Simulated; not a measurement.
# Single-point calculation, with input and output: AlNH₄

The run: single-point calculation of AlNH₄. Method and program: RKS B97M-V/def2-TZVPP.

The geometry comes from this level: PBE0-D4/def2-TZVP.

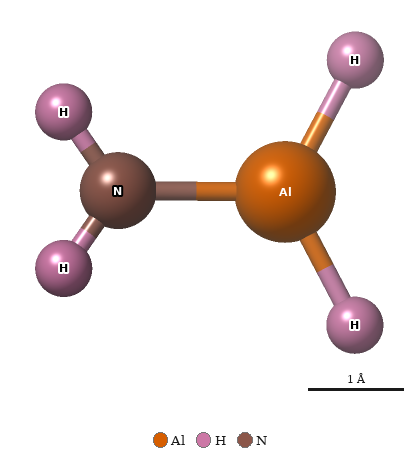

**Figure 1.** The input geometry (ball-and-stick view, seen on its broad side). Sticks mark near contacts.

## The input
```yaml
crystal:
  periodic: [false, false, false]
  atoms:
    - {symbol: Al, position_ang: [-0.069280, -1.433074, 0.696541]}
    - {symbol: H, position_ang: [-0.766463, -2.382732, -0.361495]}
    - {symbol: H, position_ang: [1.359497, -1.697213, 1.325732]}
    - {symbol: N, position_ang: [-0.943901, 0.014137, 1.206700]}
    - {symbol: H, position_ang: [-0.603346, 0.689057, 1.872233]}
    - {symbol: H, position_ang: [-1.855596, 0.282949, 0.873385]}
basis:
  gaussian: {orbitals: def2-TZVPP}
hamiltonian: {xc: {name: B97M-V}}
```

Run as:
```bash
dft run in.yaml --threads 4 --pin off --events-out ev --progress --plain --max-ram 9574MiB
```

## What the program printed
```
Functional definition: B97M-V
  name "B97M-V"
  cite "Mardirossian & Head-Gordon, J. Chem. Phys. 142, 074111 (2015) doi:10.1063/1.4907719"
  cite "Becke, J. Chem. Phys. 107, 8554 (1997) doi:10.1063/1.475007"
  cite "Vydrov & Van Voorhis, J. Chem. Phys. 133, 244103 (2010) doi:10.1063/1.3521275"
  # Of w^i u^j: cxij and so on, Table III.
  parameter cx00 = 1.000
  parameter cx01 = 1.308
  parameter cx02 = 1.901
  parameter cx10 = 0.416
  parameter cx11 = 3.070
  parameter css00 = 1.000
  parameter css02 = -1.855
  parameter css10 = -5.668
  parameter css32 = -20.497
  parameter css42 = -20.364
  parameter cos00 = 1.000
  parameter cos01 = 1.573
  parameter cos03 = -6.298
  parameter cos10 = 2.535
  parameter cos32 = -6.427
  parameter b = 6.0
  parameter c = 0.01
  gx(w, u) = cx00 + cx01*u + cx02*u^2 + (cx10 + cx11*u)*w
  gss(w, u) = css00 + css02*u^2 + css10*w + (css32*w^3 + css42*w^4)*u^2
  gos(w, u) = cos00 + cos01*u + cos03*u^3 + cos10*w + cos32*w^3*u^2
  exchange = spin_sum(e_x_unif_s*gx(b97_w, b97_u_x))
  correlation = spin_sum(e_c_pw_mod_same_spin*gss(b97_w, b97_u_same))
      + integral(e_c_pw_mod_opposite_spin*gos(b97_w_opposite, b97_u_opposite)) + vv10(b, c)
660 factors; their error is unknown
mean field evaluation 1: about -8143.3643 eV, gradient 6.6e1 eV
mean field evaluation 2: about -8106.5844 eV, gradient 1.2e2 eV
mean field evaluation 4: about -8151.8990 eV, gradient 4.1e0 eV
mean field evaluation 8: about -8151.9523 eV, gradient 3.1e-2 eV
mean field evaluation 16: about -8151.9462 eV, gradient 3.4e-5 eV
mean field -8151.94620924 eV, -299.5784976021 hartree, gradient 3.4e-5 eV, S^2 0.000000; 0 other end points of the search recorded, 0 dependent functions left out
reference -8151.94626799 eV, -299.5784997610 hartree; 12, 12 occupied and 117, 117 virtual orbitals, 660 factors
Total energy: -8151.94626799 eV, -299.5784997610 hartree
```

## Summary

| quantity | value |
| --- | --- |
| outcome | converged |
| total energy | −8151.9463 eV |
| SCF solution under orbital rotations | stable |
| hardware | 4 threads of AMD EPYC, 31 GiB of memory available, shared host |
| wall time | 0.65 s (CPU time 2.1 s) |
| peak memory | 0.48 GiB |
